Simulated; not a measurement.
# Atomic motion in the optical modes of MoS₂

MoS₂, trigonal, space group R3m (No. 160). The arrows show how the atoms move in one of the vibrations at the zone centre; half a period later all arrows turn round. Modes computed with PBEsol by linear response, at the computed lattice constants.

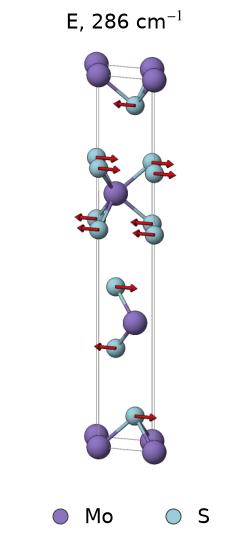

The E mode at 286 cm⁻¹ is twofold, so the motion can also point elsewhere; in it the Mo atom stays at rest and the S atoms move. It absorbs no infrared light.

The run (DFPT phonons, PBEsol, MoS2, 3 atoms, k-mesh 12×12×12, cutoff 420 eV) took 6.2 min on 2 threads of Intel Xeon Platinum 8375C at 2.90GHz (Ice Lake), shared host.
